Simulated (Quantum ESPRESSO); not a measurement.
## KBr: deformation potentials from strained cells

Aim: how do the band edges of KBr move and split under small strains? The cell was relaxed beforehand at this level; its volume lies 11.4 % under that of the starting entry.

Program: Quantum ESPRESSO 7.5. Level of theory: DFT LDA, scalar-relativistic, plane waves, GBRV ultrasoft pseudopotentials. Results are calculated unless marked as measured.

## Step 1: The structure

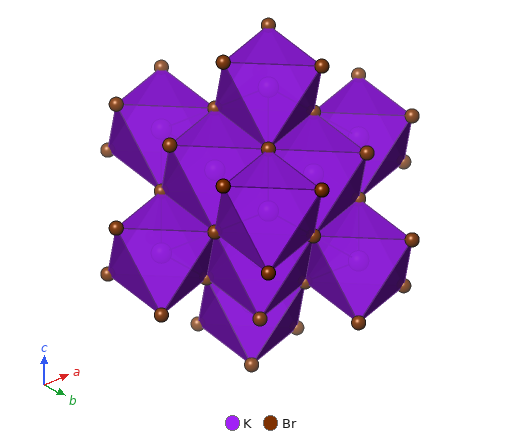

Start, viewed from a free direction; potassium purple, bromine brown. This picture shows the conventional cell, with its axes. Some periodic images of atoms are drawn too.

## Step 2: Ground state

The self-consistent density of the unstrained cell, on which its band runs build.

scf.in

```
&CONTROL
  calculation = 'scf'
  prefix      = 'x'
  outdir      = './tmp'
  pseudo_dir  = './pseudo'
  tprnfor     = .true.
  tstress     = .true.
/
&SYSTEM
  ibrav       = 0
  nat         = 2
  ntyp        = 2
  ecutwfc     = 40.0
  ecutrho     = 240.0
  occupations = 'fixed'
  nbnd        = 10
/
&ELECTRONS
  conv_thr         = 1.0d-12
  mixing_beta      = 0.7
  electron_maxstep = 100
/
ATOMIC_SPECIES
 K      39.0983  K.upf
 Br     79.9040  Br.upf
CELL_PARAMETERS angstrom
     0.000000000    3.169916673    3.169916673
     3.169916673    0.000000000    3.169916673
     3.169916673    3.169916673    0.000000000
ATOMIC_POSITIONS crystal
 K      0.000000000   0.000000000   0.000000000
 Br     0.500000000   0.500000000   0.500000000
K_POINTS automatic
 6 6 6 0 0 0
```

Run with:

```console
$ OMP_NUM_THREADS=1 mpirun -n 4 pw.x -nk 4 -in scf.in > scf.out
```

Output:

```text
Program PWSCF v.7.5

     This program is part of the open-source Quantum ESPRESSO suite
     for quantum simulation of materials; please cite
         "P. Giannozzi et al., J. Phys.:Condens. Matter 21 395502 (2009);
         "P. Giannozzi et al., J. Phys.:Condens. Matter 29 465901 (2017);
         "P. Giannozzi et al., J. Chem. Phys. 152 154105 (2020);
     in publications or presentations arising from this work. More details at

     Message from routine setup:
[...]
Total force =     0.000000     Total SCF correction =     0.000000

     Computing stress (Cartesian axis) and pressure

          total   stress  (Ry/bohr**3)                   (kbar)     P=       -3.54
  -0.00002406   0.00000000   0.00000000           -3.54        0.00        0.00
   0.00000000  -0.00002406   0.00000000            0.00       -3.54        0.00
   0.00000000   0.00000000  -0.00002406            0.00        0.00       -3.54

     Writing all to output data dir ./tmp/x.save/ :
     XML data file, charge density, pseudopotentials, collected wavefunctions

   JOB DONE.
[key lines of the parts left out:]
!    total energy              =    -103.78046106 Ry
convergence has been achieved in  13 iterations
```

Wall time 5 s (4 MPI ranks of Arm Neoverse V1, shared host); peak memory 0.08 GiB.

This step gave:

| Property | Result |
| --- | --- |
| free energy | -1412.0051 eV |
| energy per atom | -706.0026 eV |
| volume per atom | 31.85 Å³ |
| pressure | -0.3540 GPa |
| gap on the ground-state mesh | 4.363 eV |

At this level the gap is 4.36 eV on the k-mesh of the self-consistent run, which can miss the band edges.

## Step 3: Effective masses

The curvature is taken from levels at small steps around each extremum, in 13 directions and at two step lengths.

bands.in

```
&CONTROL
  verbosity = 'high'
  calculation = 'bands'
  prefix      = 'x'
  outdir      = './tmp'
  pseudo_dir  = './pseudo'
/
&SYSTEM
  nbnd = 16
  ibrav       = 0
  nat         = 2
  ntyp        = 2
  ecutwfc     = 40.0
  ecutrho     = 240.0
  occupations = 'fixed'
/
&ELECTRONS
  diago_full_acc = .true.
  diago_thr_init = 1.0d-9
  conv_thr         = 1.0d-12
  mixing_beta      = 0.7
  electron_maxstep = 100
/
ATOMIC_SPECIES
 K      39.0983  K.upf
 Br     79.9040  Br.upf
CELL_PARAMETERS angstrom
     0.000000000    3.169916673    3.169916673
     3.169916673    0.000000000    3.169916673
     3.169916673    3.169916673    0.000000000
ATOMIC_POSITIONS crystal
 K      0.000000000   0.000000000   0.000000000
 Br     0.500000000   0.500000000   0.500000000
K_POINTS crystal
 106
   0.000000000  0.000000000  0.000000000 1
   0.000000000  0.004036063  0.004036063 1
   0.004036063  0.000000000  0.004036063 1
   0.004036063  0.004036063  0.000000000 1
   0.002853928  0.002853928  0.005707855 1
  -0.002853928  0.002853928  0.000000000 1
   0.002853928  0.005707855  0.002853928 1
  -0.002853928  0.000000000  0.002853928 1
      [... 98 more points cut here ...]
```

Run with:

```console
$ OMP_NUM_THREADS=1 mpirun -n 4 pw.x -nk 4 -in bands.in > bands.out
```

Output:

```text
[banner, memory and clock lines left out]
Program PWSCF v.7.5

     Atomic positions and unit cell read from directory:
     ./tmp/x.save/

     Message from routine setup:
     using ibrav=0 with symmetry is DISCOURAGED, use correct ibrav instead

     G-vector sticks info

     bravais-lattice index     =            0
     lattice parameter (alat)  =       8.4715  a.u.
     unit-cell volume          =     429.9027 (a.u.)^3
     number of atoms/cell      =            2
     number of atomic types    =            2
     number of electrons       =        16.00
[...]
k = 0.0057 0.0000-0.0000 (  1837 PWs)   bands (ev):

   -25.5347 -10.8292  -9.2126  -9.2126  -9.2125   1.7004   1.7008   1.7008
[...]
k = 0.0000 0.0057-0.0000 (  1837 PWs)   bands (ev):

[...]
k =-0.0000 0.0000 0.0057 (  1837 PWs)   bands (ev):

[...]
[... levels at further points cut ...]
          k = 0.0124-0.0124-0.0124 (  1837 PWs)   bands (ev):

   -25.5347 -10.8298  -9.2126  -9.2126  -9.2115   1.6942   1.6993   1.6993
     6.0742   9.0495   9.0567   9.0567  10.0198  10.0198  13.1956  17.3561

     XML data file, pseudopotentials, collected wavefunctions
```

Elapsed: 20 s, on 4 MPI ranks; peak memory 0.08 GiB; 81 s of CPU time.

This step gave:

| Property | Result |
| --- | --- |
| gap | 4.363 eV |
| least direct gap at the extrema | 4.363 eV |

Principal masses from central differences at 0.008 and 0.03 1/Å; none where several bands meet, where no mass tensor could be fitted or where the gap at the point is too small for a parabola; 0.04 and 0.08 1/Å away from Γ, extrapolated to zero step, since the plane-wave count jumps with k. Band extrema:

| band | point | k1 | k2 | k3 | valleys in the zone | degeneracy | E - E_VBM (eV) | direct gap there (eV) | m1 (m_e) | m2 (m_e) | m3 (m_e) | DOS mass of one valley (m_e) | conductivity mass (m_e) | non-parabolicity (1/eV) |
| --- | --- | --- | --- | --- | --- | --- | --- | --- | --- | --- | --- | --- | --- | --- |
| conduction | Γ | 0 | 0 | 0 | 1 | 1 | 4.363 | 4.363 | 0.34 | 0.34 | 0.34 | 0.34 | 0.34 | - |
| valence | Γ | 0 | 0 | 0 | 1 | 3 | 0 | 4.363 | - | - | - | - | - | - |

The refined gap is 4.363 eV, within a few meV of the value on the ground-state mesh. The valence top is threefold here, which spin–orbit coupling would split.

## Step 4: Ground state of the strained cell: uniform, +1 %

Uniform scaling of the cell gives the volume potentials and the stiffness against it.

The cell differs from the one that the last finished run ended in (a 4.483 → 4.528 Å, b 4.483 → 4.528 Å, c 4.483 → 4.528 Å).

Edit scf.in of step 2 so:

```diff
@@ -18,3 +18,3 @@
 &ELECTRONS
-  conv_thr         = 1.0d-12
+  conv_thr         = 1.0d-10
   mixing_beta      = 0.7
@@ -26,5 +26,5 @@
 CELL_PARAMETERS angstrom
-     0.000000000    3.169916673    3.169916673
-     3.169916673    0.000000000    3.169916673
-     3.169916673    3.169916673    0.000000000
+     0.000000000    3.201615840    3.201615840
+     3.201615840    0.000000000    3.201615840
+     3.201615840    3.201615840    0.000000000
 ATOMIC_POSITIONS crystal
@@ -33,2 +33,2 @@
 K_POINTS automatic
- 6 6 6 0 0 0
+ 4 4 4 0 0 0
```

Run with:

```console
$ OMP_NUM_THREADS=1 mpirun -n 4 pw.x -nk 4 -in scf.in > scf.out
```

Output:

```text
[banner, memory and clock lines left out]
Program PWSCF v.7.5

     Message from routine setup:
     using ibrav=0 with symmetry is DISCOURAGED, use correct ibrav instead

     G-vector sticks info

     bravais-lattice index     =            0
     lattice parameter (alat)  =       8.5562  a.u.
     unit-cell volume          =     442.9291 (a.u.)^3
     number of atoms/cell      =            2
     number of atomic types    =            2
     number of electrons       =        16.00
[...]
atom    2 type  2   force =     0.00000000    0.00000000    0.00000000

     Total force =     0.000000     Total SCF correction =     0.000000

     Computing stress (Cartesian axis) and pressure

          total   stress  (Ry/bohr**3)                   (kbar)     P=       -9.35
  -0.00006358  -0.00000000   0.00000000           -9.35       -0.00        0.00
  -0.00000000  -0.00006358   0.00000000           -0.00       -9.35        0.00
   0.00000000   0.00000000  -0.00006358            0.00        0.00       -9.35

     XML data file, charge density, pseudopotentials, collected wavefunctions
[key lines of the parts left out:]
!    total energy              =    -103.78038954 Ry
convergence has been achieved in  14 iterations
```

Wall time 3.8 s (4 MPI ranks); peak memory 0.31 GiB; 15 s of CPU time.

A gap read on the k-mesh alone can miss the band edges.

## Step 5: Strained cell: uniform, +1 %

The levels at the band extrema in this cell.

bands.in

```
&CONTROL
  verbosity = 'high'
  calculation = 'bands'
  prefix      = 'x'
  outdir      = './tmp'
  pseudo_dir  = './pseudo'
/
&SYSTEM
  nbnd = 16
  ibrav       = 0
  nat         = 2
  ntyp        = 2
  ecutwfc     = 40.0
  ecutrho     = 240.0
  occupations = 'fixed'
/
&ELECTRONS
  diago_full_acc = .true.
  diago_thr_init = 1.0d-9
  conv_thr         = 1.0d-10
  mixing_beta      = 0.7
  electron_maxstep = 100
/
ATOMIC_SPECIES
 K      39.0983  K.upf
 Br     79.9040  Br.upf
CELL_PARAMETERS angstrom
     0.000000000    3.201615840    3.201615840
     3.201615840    0.000000000    3.201615840
     3.201615840    3.201615840    0.000000000
ATOMIC_POSITIONS crystal
 K      0.000000000   0.000000000   0.000000000
 Br     0.500000000   0.500000000   0.500000000
K_POINTS crystal
 2
   0.000000000  0.000000000  0.000000000 1
   0.000000000  0.000000000  0.000000000 1
```

Run with:

```console
$ OMP_NUM_THREADS=1 mpirun -n 4 pw.x -nk 4 -in bands.in > bands.out
```

Output:

```text
[banner, memory and clock lines left out]
Program PWSCF v.7.5

     Atomic positions and unit cell read from directory:
     ./tmp/x.save/

     Message from routine setup:
     using ibrav=0 with symmetry is DISCOURAGED, use correct ibrav instead

     Message from routine divide_et_impera:
     suboptimal parallelization: some nodes have no k-points

     G-vector sticks info

     bravais-lattice index     =            0
     lattice parameter (alat)  =       8.5562  a.u.
     unit-cell volume          =     442.9291 (a.u.)^3
     number of atoms/cell      =            2
[...]
Band Structure Calculation
     Davidson diagonalization with overlap

     Computing kpt #:     1  of     1 on this pool

     ethr =  1.00E-09,  avg # of iterations = 56.0

     End of band structure calculation

          k = 0.0000 0.0000 0.0000 (  1917 PWs)   bands (ev):

   -25.8189 -11.0168  -9.4944  -9.4944  -9.4944   1.4681   1.4681   1.4681
     5.7422   8.8266   8.8266   8.8266   9.7664   9.7664  12.8810  16.9845

          k = 0.0000 0.0000 0.0000 (  1917 PWs)   bands (ev):

   -25.8189 -11.0168  -9.4944  -9.4944  -9.4944   1.4681   1.4681   1.4681
     5.7422   8.8266   8.8266   8.8266   9.7664   9.7664  12.8810  16.9845

     XML data file, pseudopotentials, collected wavefunctions
```

The job ended after 1.6 s (4 MPI ranks; peak memory 0.31 GiB; 6.1 s of CPU time).

From the highest filled level of the list; bands 1 to 8 are filled. Levels at the listed points:

| k1 | k2 | k3 | band 6 (eV) | band 7 (eV) | band 8 (eV) | band 9 (eV) | band 10 (eV) | band 11 (eV) |
| --- | --- | --- | --- | --- | --- | --- | --- | --- |
| 0 | 0 | 0 | 0 | 0 | 0 | 4.274 | 7.358 | 7.358 |
| 0 | 0 | 0 | 0 | 0 | 0 | 4.274 | 7.358 | 7.358 |

## Step 6: Ground state of the strained cell: uniform, -1 %

The opposite sign, so that central differences cancel the even orders.

The cell differs from the one that the last finished run ended in (a 4.528 → 4.438 Å, b 4.528 → 4.438 Å, c 4.528 → 4.438 Å).

Edit scf.in of step 4 so:

```diff
@@ -26,5 +26,5 @@
 CELL_PARAMETERS angstrom
-     0.000000000    3.201615840    3.201615840
-     3.201615840    0.000000000    3.201615840
-     3.201615840    3.201615840    0.000000000
+     0.000000000    3.138217506    3.138217506
+     3.138217506    0.000000000    3.138217506
+     3.138217506    3.138217506    0.000000000
 ATOMIC_POSITIONS crystal
```

Run with:

```console
$ OMP_NUM_THREADS=1 mpirun -n 4 pw.x -nk 4 -in scf.in > scf.out
```

Output:

```text
[banner, memory and clock lines left out]
Program PWSCF v.7.5

     Message from routine setup:
     using ibrav=0 with symmetry is DISCOURAGED, use correct ibrav instead

     G-vector sticks info

     bravais-lattice index     =            0
     lattice parameter (alat)  =       8.3868  a.u.
     unit-cell volume          =     417.1341 (a.u.)^3
     number of atoms/cell      =            2
     number of atomic types    =            2
     number of electrons       =        16.00
[...]
atom    2 type  2   force =     0.00000000   -0.00000000   -0.00000000

     Total force =     0.000000     Total SCF correction =     0.000000

     Computing stress (Cartesian axis) and pressure

          total   stress  (Ry/bohr**3)                   (kbar)     P=        3.52
   0.00002390   0.00000000   0.00000000            3.52        0.00        0.00
   0.00000000   0.00002390   0.00000000            0.00        3.52        0.00
   0.00000000   0.00000000   0.00002390            0.00        0.00        3.52

     XML data file, charge density, pseudopotentials, collected wavefunctions
[key lines of the parts left out:]
!    total energy              =    -103.77984352 Ry
convergence has been achieved in  12 iterations
```

Run time: 3.4 s. Hardware: 4 MPI ranks; peak memory 0.31 GiB.

The run ends at a pressure of 0.35 GPa.

## Step 7: Strained cell: uniform, -1 %

Edit bands.in of step 5 so:

```diff
@@ -27,5 +27,5 @@
 CELL_PARAMETERS angstrom
-     0.000000000    3.201615840    3.201615840
-     3.201615840    0.000000000    3.201615840
-     3.201615840    3.201615840    0.000000000
+     0.000000000    3.138217506    3.138217506
+     3.138217506    0.000000000    3.138217506
+     3.138217506    3.138217506    0.000000000
 ATOMIC_POSITIONS crystal
```

Run with:

```console
$ OMP_NUM_THREADS=1 mpirun -n 4 pw.x -nk 4 -in bands.in > bands.out
```

Output:

```text
[banner, memory and clock lines left out]
Program PWSCF v.7.5

     Atomic positions and unit cell read from directory:
     ./tmp/x.save/

     Message from routine setup:
     using ibrav=0 with symmetry is DISCOURAGED, use correct ibrav instead

     Message from routine divide_et_impera:
     suboptimal parallelization: some nodes have no k-points

     G-vector sticks info

     bravais-lattice index     =            0
     lattice parameter (alat)  =       8.3868  a.u.
     unit-cell volume          =     417.1341 (a.u.)^3
     number of atoms/cell      =            2
[...]
Band Structure Calculation
     Davidson diagonalization with overlap

     Computing kpt #:     1  of     1 on this pool

     ethr =  1.00E-09,  avg # of iterations = 54.0

     End of band structure calculation

          k = 0.0000 0.0000 0.0000 (  1807 PWs)   bands (ev):

   -25.2424 -10.6297  -8.9235  -8.9235  -8.9235   1.9479   1.9479   1.9479
     6.4036   9.2865   9.2865   9.2865  10.2718  10.2718  13.4933  17.8562

          k = 0.0000 0.0000 0.0000 (  1807 PWs)   bands (ev):

   -25.2424 -10.6297  -8.9235  -8.9235  -8.9235   1.9479   1.9479   1.9479
     6.4036   9.2865   9.2865   9.2865  10.2718  10.2718  13.4933  17.8562

     XML data file, pseudopotentials, collected wavefunctions
```

The job ended after 1.6 s (4 MPI ranks; peak memory 0.31 GiB; 6.2 s of CPU time).

From the highest filled level of the list; bands 1 to 8 are filled. Levels at the listed points:

| k1 | k2 | k3 | band 6 (eV) | band 7 (eV) | band 8 (eV) | band 9 (eV) | band 10 (eV) | band 11 (eV) |
| --- | --- | --- | --- | --- | --- | --- | --- | --- |
| 0 | 0 | 0 | 0 | 0 | 0 | 4.456 | 7.339 | 7.339 |
| 0 | 0 | 0 | 0 | 0 | 0 | 4.456 | 7.339 | 7.339 |

## Step 8: Ground state of the strained cell: along z, +1 %

A stretch along z lowers the symmetry: it can split degenerate edges and shift valleys on the z axis against those on x and y.

The cell differs from the one that the last finished run ended in (a 4.438 → 4.505 Å, b 4.438 → 4.505 Å, c 4.438 → 4.483 Å, γ 60.0 → 59.7°).

Edit scf.in of step 6 so:

```diff
@@ -26,5 +26,5 @@
 CELL_PARAMETERS angstrom
-     0.000000000    3.138217506    3.138217506
-     3.138217506    0.000000000    3.138217506
-     3.138217506    3.138217506    0.000000000
+     0.000000000    3.169916673    3.201615840
+     3.169916673    0.000000000    3.201615840
+     3.169916673    3.169916673    0.000000000
 ATOMIC_POSITIONS crystal
```

Run with:

```console
$ OMP_NUM_THREADS=1 mpirun -n 4 pw.x -nk 4 -in scf.in > scf.out
```

Output:

```text
[banner, memory and clock lines left out]
Program PWSCF v.7.5

     Message from routine setup:
     using ibrav=0 with symmetry is DISCOURAGED, use correct ibrav instead

     G-vector sticks info

     bravais-lattice index     =            0
     lattice parameter (alat)  =       8.5140  a.u.
     unit-cell volume          =     434.2017 (a.u.)^3
     number of atoms/cell      =            2
     number of atomic types    =            2
     number of electrons       =        16.00
[...]
atom    2 type  2   force =    -0.00000000   -0.00000000    0.00000000

     Total force =     0.000000     Total SCF correction =     0.000000

     Computing stress (Cartesian axis) and pressure

          total   stress  (Ry/bohr**3)                   (kbar)     P=       -5.47
  -0.00002698   0.00000000  -0.00000000           -3.97        0.00       -0.00
   0.00000000  -0.00002698  -0.00000000            0.00       -3.97       -0.00
  -0.00000000   0.00000000  -0.00005755           -0.00        0.00       -8.47

     XML data file, charge density, pseudopotentials, collected wavefunctions
[key lines of the parts left out:]
!    total energy              =    -103.78040273 Ry
convergence has been achieved in  12 iterations
```

The job ended after 4.6 s (4 MPI ranks; peak memory 0.31 GiB).

The run ends at a pressure of -0.55 GPa.

## Step 9: Strained cell: along z, +1 %

Edit bands.in of step 7 so:

```diff
@@ -27,5 +27,5 @@
 CELL_PARAMETERS angstrom
-     0.000000000    3.138217506    3.138217506
-     3.138217506    0.000000000    3.138217506
-     3.138217506    3.138217506    0.000000000
+     0.000000000    3.169916673    3.201615840
+     3.169916673    0.000000000    3.201615840
+     3.169916673    3.169916673    0.000000000
 ATOMIC_POSITIONS crystal
```

Run with:

```console
$ OMP_NUM_THREADS=1 mpirun -n 4 pw.x -nk 4 -in bands.in > bands.out
```

Output:

```text
[banner, memory and clock lines left out]
Program PWSCF v.7.5

     Atomic positions and unit cell read from directory:
     ./tmp/x.save/

     Message from routine setup:
     using ibrav=0 with symmetry is DISCOURAGED, use correct ibrav instead

     Message from routine divide_et_impera:
     suboptimal parallelization: some nodes have no k-points

     G-vector sticks info

     bravais-lattice index     =            0
     lattice parameter (alat)  =       8.5140  a.u.
     unit-cell volume          =     434.2017 (a.u.)^3
     number of atoms/cell      =            2
[...]
Band Structure Calculation
     Davidson diagonalization with overlap

     Computing kpt #:     1  of     1 on this pool

     ethr =  1.00E-09,  avg # of iterations = 77.0

     End of band structure calculation

          k = 0.0000 0.0000 0.0000 (  1861 PWs)   bands (ev):

   -25.6302 -10.8915  -9.3082  -9.3082  -9.3054   1.6163   1.6267   1.6267
     5.9552   8.9319   8.9995   8.9995   9.9066   9.9571  13.0816  17.2400

          k = 0.0000 0.0000 0.0000 (  1861 PWs)   bands (ev):

   -25.6302 -10.8915  -9.3082  -9.3082  -9.3054   1.6163   1.6267   1.6267
     5.9552   8.9319   8.9995   8.9995   9.9066   9.9571  13.0816  17.2400

     XML data file, pseudopotentials, collected wavefunctions
```

Wall time 1.6 s (4 MPI ranks); peak memory 0.31 GiB; 6.3 s of CPU time.

From the highest filled level of the list; bands 1 to 8 are filled. Levels at the listed points:

| k1 | k2 | k3 | band 6 (eV) | band 7 (eV) | band 8 (eV) | band 9 (eV) | band 10 (eV) | band 11 (eV) |
| --- | --- | --- | --- | --- | --- | --- | --- | --- |
| 0 | 0 | 0 | -0.0104 | 0 | 0 | 4.329 | 7.305 | 7.373 |
| 0 | 0 | 0 | -0.0104 | 0 | 0 | 4.329 | 7.305 | 7.373 |

(Continued in part 2 of 2.)

[Launcher and loader lines and one remark on files are left out of these logs.]

[Logs are printed without paths, hosts, clocks, repeated set-up lines and the standing remarks that a program may print on its own settings, such as how far it seeks lower states.]

[Hosts, paths, dates, database ids (printed as entryN), source tags and the programs' standing remarks are cut or masked in the printed files.]
